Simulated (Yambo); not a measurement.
# BAs: absorption with the interaction of electron and hole

BAs (space group F4̄3m, No. 216); a = 4.777 Å. Yambo solved the Bethe–Salpeter equation on PBE bands, whose empty ones were raised by 0.80 eV, with 3 filled and 4 empty bands. The dashed curve leaves the interaction of electron and hole out. All lines were widened by a Gaussian of 0.71 eV.

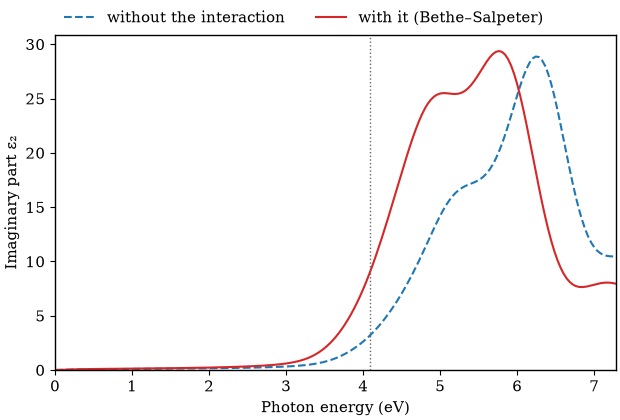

The dotted line marks the smallest vertical gap on the mesh, 4.09 eV. The run's lowest bright exciton lies at 3.93 eV, 0.16 eV below that gap: an electron and a hole bound to each other. The wide lines of the plot merge it with its neighbours. The interaction adds strength to the first part of the spectrum. The tallest peak lies at 5.8 eV with the interaction and at 6.2 eV without.

On a mesh of 8 × 8 × 8 k-points a binding energy isn't settled, but the trend is clear. All energies rest on the gap that was put in, which can be off by over 1 eV. Only the bands nearest the gap take part, so both curves lack strength, most of all at high energy. Spin–orbit coupling isn't included.

Unless a measurement is named, the values are calculated.

Measured cost of this study's runs, whether or not they are used above (PBE, BAs, 2 atoms, k-mesh 8×8×8, cutoff 76 Ry), all on 4 MPI ranks of Arm Neoverse V1, shared host:

| program | run | bands | wall time |
| --- | --- | --- | --- |
| Quantum ESPRESSO's pw.x | SCF | – | 4.6 s |
| Quantum ESPRESSO's pw.x | states at fixed density | 24 | 3.2 s |

Each time is that of one step. Some steps read the files of earlier runs, which need not all be listed here.
